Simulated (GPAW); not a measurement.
Consider Li2HN (R3m).

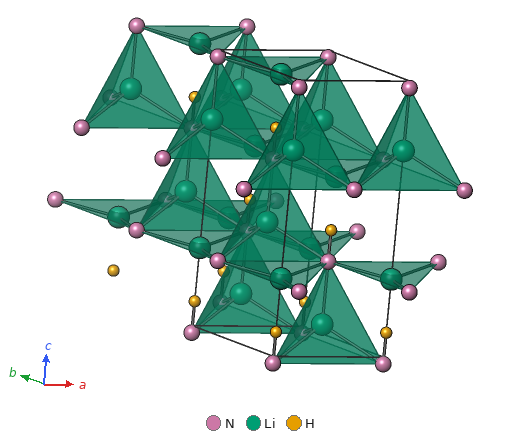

The structure (nitrogen pink, lithium teal, hydrogen orange). Bonds to atoms that aren't drawn are left out. 1×2×1 conventional cells are drawn. Some periodic images of atoms are drawn too.

```
N Li H
1.0
     1.80155    1.04013    3.03234
    -1.80155    1.04013    3.03234
     0.00000   -2.08025    3.03234
N Li H
1 2 1
Direct
  0.02497 0.02497 0.02497
  0.25275 0.25275 0.25275
  0.71779 0.71779 0.71779
  0.91148 0.91148 0.91148
```

Absorber: atom 2, with 1 N at 2.07 Å, 3 H at 2.08 Å and 3 N at 2.29 Å (7-fold, site symmetry 3m). Method: GPAW, LDA, full core hole (charged cell), 32-atom cell with 7.2 Å between holes, 5×5×5 k points, dipole transitions, Gaussian full width 0.9 eV up to 4 eV, rising linearly to 3.5 eV at 25 eV.

**Question.** What does the Li K edge look like?

Main maxima up to 24 eV above the zero (height): 1.4 eV (1.98), 3.9 eV (2.76), 5.4 eV (2.19), 7.9 eV (0.93) and 13.4 eV (1.16). A K edge sees empty p states on the absorber. The total-energy difference plus the lowest empty eigenvalue puts the zero at 58.08 eV. One term is added: -3.34 eV, since the hole is spin-paired here and a spin-polarised one costs that much less in the free atom (computed apart). The photon energy is then 54.74 eV. The tabulated edge of the element is 54.7 eV. The functional and the charged cell's background leave an error in such absolute values: in the free atom LDA prices this hole 1.0 eV below PBE (computed apart), and PBE is itself good to a few eV.

The Li K spectrum (energy from the lowest empty level; intensity scaled to a mean of 1 over the first 20 eV; polarised curves are means over the symmetry-equivalent atoms):

```tsv
E (eV)	isotropic	ε ⊥ c	ε ∥ c
-2.0	0.00	0.00	0.00
-0.5	0.01	0.01	0.01
1.0	1.59	1.99	0.79
2.5	0.82	0.79	0.86
4.0	2.70	2.66	2.78
5.5	2.16	2.87	0.75
7.0	0.88	0.48	1.69
8.5	0.79	0.53	1.31
10.0	0.35	0.30	0.43
11.5	0.82	0.65	1.18
13.0	1.13	1.04	1.31
14.5	0.97	1.09	0.74
16.0	0.59	0.63	0.52
17.5	0.48	0.50	0.43
19.0	0.47	0.51	0.40
20.5	0.43	0.43	0.44
22.0	0.35	0.33	0.39
23.5	0.35	0.34	0.36
25.0	0.37	0.39	0.34
26.5	0.40	0.44	0.32
28.0	0.40	0.44	0.32
29.5	0.38	0.40	0.33
31.0	0.39	0.42	0.34
```

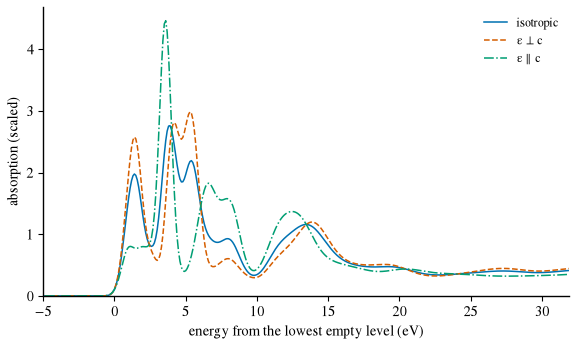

The Li K edge.

The crystal has 2 inequivalent Li sites and not all are shown here, while a measurement adds them all. The mesh is coarse (0.24 Å⁻¹ between points), so small maxima may be mesh ripples. The structure is a computed Materials Project entry and may be a hypothetical form.

What the underlying runs cost (GPAW, LDA, Li2HN, cutoff 500 eV), all on 4 MPI ranks of Arm Neoverse V2, shared host:

| run | atoms | k-mesh | spectrum's k-mesh | empty bands | core hole | wall time |
| --- | --- | --- | --- | --- | --- | --- |
| SCF | 4 | 8×8×8 | – | – | – | 5.7 s |
| core-level spectrum | 32 | 4×4×4 | 5×5×5 | 165 | FCH | 7.6 min |

[Banner, clock and machine lines of the logs are left out without a mark of their own.]

[Logs are printed without paths, hosts, clocks, repeated set-up lines and the standing remarks that a program may print on its own settings, such as how far it seeks lower states.]

[Hosts, paths, dates, database ids (printed as entryN), source tags and the programs' standing remarks are cut or masked in the printed files.]

[Lists of maxima count a maximum above −3 eV only where it reaches 4 % of the highest in the window and stands out from its surroundings by 2 % of it (1.5 % where it reaches 55 %); shoulders and weaker maxima are passed over, and of the rest the first, up to two pre-edge ones and the few strongest are named.]
